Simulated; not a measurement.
# Single-point calculation of C

- system: C (R-3m, 4 atoms in the cell)
- method: DFT PBE+D3(BJ), scalar-relativistic, plane waves, PAW, no spin polarisation

The structure derives from a Materials Project entry.

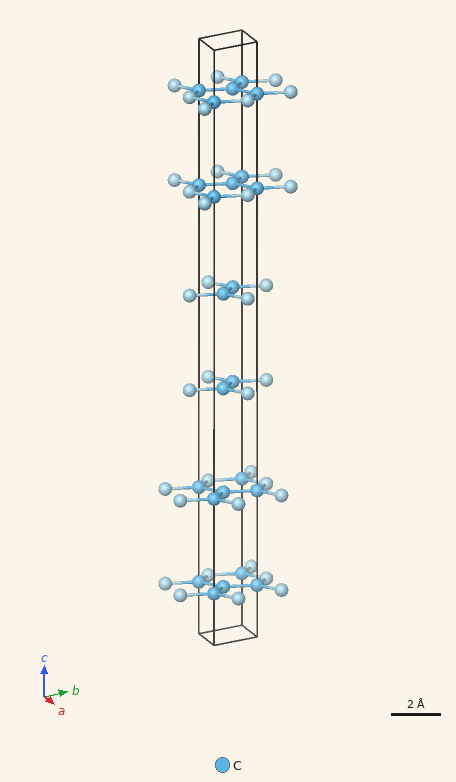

Figure 1. The input geometry (ball-and-stick view of the cell 3 times as large as that of the calculation, set on its symmetry axes, seen slightly off an axis; neighbours outside the cell are drawn fainter). An atom can appear more than once, as a periodic image.

## The input
```yaml
crystal:
  lattice:
    - [1.2331880975, 0.7119814801, 8.2826151019]
    - [-1.2331880975, 0.7119814801, 8.2826151019]
    - [0.0, -1.4239629602, 8.2826151019]
  atoms:
    - { symbol: C, position: [0.91282692, 0.91282692, 0.91282692] }
    - { symbol: C, position: [0.24614994, 0.24614994, 0.24614994] }
    - { symbol: C, position: [0.75385006, 0.75385006, 0.75385006] }
    - { symbol: C, position: [0.08717308, 0.08717308, 0.08717308] }
basis:
  ecutwfc: 420
kpoints:
  mp_grid: { grid: [12, 12, 12] }
hamiltonian:
  xc: pbe
  dispersion: d3bj
scf:
  occupations: { method: gaussian, width: 0.1 }
output:
  forces: true
  stress: true
  eigenvalues: true
```

Hardware: 2 threads of Intel Xeon @ 2.50GHz (Skylake/Cascade Lake), 189 GiB of memory available, shared host.

Launched with:
```bash
dft run input.yaml --threads 2 --pin off --max-ram 5120MiB --backend cpu --events-out ev --progress --plain --runs-dir out
```

## The program's output
```
basis.fft_grid_basis auto: the FFT boxes are laid along the combinations [[1, 0, -1], [0, 1, -1], [0, 0, 1]] of the cell's own vectors, 2.466, 2.466 and 8.404 Å long. The dense box has 18×18×60 points. Along the cell's own vectors, as sized, it would have 60×60×60, 11.11 times as many. Of the 12 symmetry operations that the crystal satisfies within crystal.symmetry.tolerance (time reversal apart; of a slab, those that keep its plane) the dense box along the cell's own vectors carries 12, and the one as laid loses 8 of those. basis.fft_grid_basis: typed keeps the cell's own vectors: state it where this run's energies or levels are differenced outside the engine with another run's, or held beside a run that keeps those vectors.
Engine: dft, x86_64-unknown-linux-gnu
Pseudopotentials: kind: paw
Pseudopotential: C, paw, valence charge 4, recommended cutoff 420 eV (normal), C.paw
Functional definition: PBE
  parameter kappa = 0.804
  parameter beta = 0.06672455060314922
  exchange = pbe_x(kappa = kappa, mu = beta*pi^2/3)
  correlation = pbe_c(beta = beta)
Crystal: 4 atoms, lattice volume = 43.633 Å³
Basis set: ecut = 420 eV, 819 PW (Γ), FFT grids on a1−a3, a2−a3, a3, exchange–correlation on 36×36×120 points (8 copies of the dense FFT grid, shifted against one another)
Bands: 12, of which v1, the nominal top of the filled ones, is band 8 counted from 1 (7 counted from 0)
Symmetry: 12 space group operations
Space group: R-3m (ITA 166), of the structure as read, at distance tolerance 3.5e-5 Å
k-points: 189 of 1728
Non-local potential: C, projectors of the file, l = 0: 2, l = 1: 2, l = 2: 1
PAW form: soft (Blöchl's): semilocal exchange-correlation on the pseudo side does not see the compensation charge
PAW one-centre angular grid: C, 110 points (default); XC on 64 Gauss nodes
Initial density: superposition of atomic densities (neutral atoms: chi_scale 0, normalization atom), corrected by the library's trained network
Initial wavefunctions: pseudopotential atomic-orbital guess
Functional: x = pbe(κ = 0.804, μ = 0.2195149727645171), c = pbe(β = 0.06672455060314922)
SCF iter   1: F=—  HF=-1004.256934 eV  |F-HF|=—  |Δ(HF+E_count)|=         —  Δρ=3.93e-3  dr2=8.28e-3  ethr=1.77e-3  ⟨swp⟩=5.5  Hψ=12909  notcnv=0
preconditioner: auto → LDOS  [insulator: Δε(μ)=0.179 eV  Ē_g=15.390 eV  σ=0.100 eV  W_gap=0.79  n_scr=6 (ndim 8)  ℏωp=22.5 eV  f_vac=0.206  D(μ)=0.18/eV (n_scr^D=2)  ε∞_Penn≈3.1  β→1.0]
SCF iter   2: F=—  HF=-1004.256136 eV  |F-HF|=—  |Δ(HF+E_count)|=   7.98e-4  Δρ=1.54e-3  dr2=1.34e-3  ethr=5.18e-5  ⟨swp⟩=2.0  Hψ=5759  notcnv=0
SCF iter   3: F=—  HF=-1004.255560 eV  |F-HF|=—  |Δ(HF+E_count)|=   5.76e-4  Δρ=2.12e-4  dr2=5.30e-5  ethr=8.35e-6  ⟨swp⟩=2.1  Hψ=3733  notcnv=0
SCF iter   4: F=—  HF=-1004.255541 eV  |F-HF|=—  |Δ(HF+E_count)|=   1.93e-5  Δρ=1.06e-4  dr2=1.66e-5  ethr=3.31e-7  ⟨swp⟩=2.4  Hψ=3602  notcnv=0
SCF iter   5: F=—  HF=-1004.255538 eV  |F-HF|=—  |Δ(HF+E_count)|=   3.21e-6  Δρ=3.93e-5  dr2=2.16e-6  ethr=1.04e-7  ⟨swp⟩=2.1  Hψ=2899  notcnv=0
SCF iter   6: F=-1004.255537 eV  HF=-1004.255537 eV  |F-HF|=5.29e-8  |Δ(HF+E_count)|=   4.03e-7  Δρ=6.87e-6  dr2=6.69e-8  ethr=6.25e-10  ⟨swp⟩=4.1  Hψ=10619  notcnv=0
SCF 1 converged in 6 iterations: F = -1004.255537 eV  dr2 = 6.69e-8
  greatest PAW one-centre occupation: 0.672 electrons in one spin orbital (limit 2), on the C atom at site 3 (counted from 0), in its partial waves of l = 0
SCF converged after 6 iterations
Free energy (F): -1004.255537 eV
Harris-Foulkes:  -1004.255537 eV  (|F-HF|=5.29e-8)
Internal energy: -1004.254681 eV  (E = F + TS)
E sigma→0 (E₀):  -1004.255109 eV
Entropy (-TS):   -0.000856 eV (-0.214 meV/atom)
Fermi energy:    4.864531 eV
--- Per-component energies (eV) ---
  E_band       = -68.484809
  E_kinetic    = 363.258088
  E_local      = -874.098356  (includes V_loc(G=0)·N_el)
  E_nonlocal   = 109.145517
  E_hartree    = 298.953682
  E_xc         = -191.859589
  E_vxc        = -237.507325  (∫ρ·V_xc dr)
  E_paw        = -397.356889  (= ΣΔE_a)
  E_vpaw       = -27.190976  (= ΣTr[D̂ρ^β])
  E_aug_tail   = 0.000029  (compensation charges beyond the density's cutoff)
  E_ewald      = -311.804584
  E_disp       = -0.492579  (pairwise vdW)
  E_smearing   = -0.000856  (= −TS)
  E_closure    = 0.000000  (closes the sum)
  Σ components = -1004.255537   (vs F -1004.255537, Δ=0.00e0)
--- Forces (eV/Å), atoms counted from 1 ---
  atom   1  C      0.00000000    -0.00000000    -0.00569734
  atom   2  C      0.00000000     0.00000000     0.00148656
  atom   3  C      0.00000000    -0.00000000    -0.00148656
  atom   4  C      0.00000000     0.00000000     0.00569734
  max |Σ_I F_I| component: 1.73e-18 eV/Å
--- Stress (GPa, compression-positive) ---
       -0.305956      -0.000000       0.000000
       -0.000000      -0.305956       0.000000
        0.000000       0.000000      -1.632277
  P = ⅓ Tr σ = -0.7481 GPa (-7.481 kbar)
--- Band table (eV; the first three rows and the last of 189) ---
  k-point 0: bands = ["-14.6777", "-14.6249", "-3.0481", "-2.4380", "1.8185", "1.8185", "1.8220", "1.8220", "8.0347", "11.6767", "13.1854", "13.1854"]
  k-point 1: bands = ["-14.5135", "-14.4615", "-2.8488", "-2.2457", "1.1663", "1.1704", "1.4798", "1.4833", "8.2522", "11.8569", "13.2493", "13.2529"]
  k-point 2: bands = ["-14.0226", "-13.9731", "-2.2565", "-1.6747", "-0.4739", "-0.4670", "0.6862", "0.6895", "8.9049", "12.3798", "13.1819", "13.1976"]
  k-point 188: bands = ["-14.6626", "-14.6402", "-2.8459", "-2.6686", "1.8181", "1.8181", "1.8215", "1.8215", "9.2169", "9.6540", "13.1833", "13.1833"]
```

## Key numbers

```csv
quantity,value
outcome,converged
space group (tolerance 0.01 Å),R-3m (166)
electrons treated,16
free energy,−1004.2555 eV
Fermi energy,4.865 eV
gap on the k-point mesh,0.18 eV
pressure,−0.75 GPa
largest force (length of the vector),0.006 eV/Å
wall time,5.8 s (CPU time 11 s)
peak memory,0.39 GiB
```
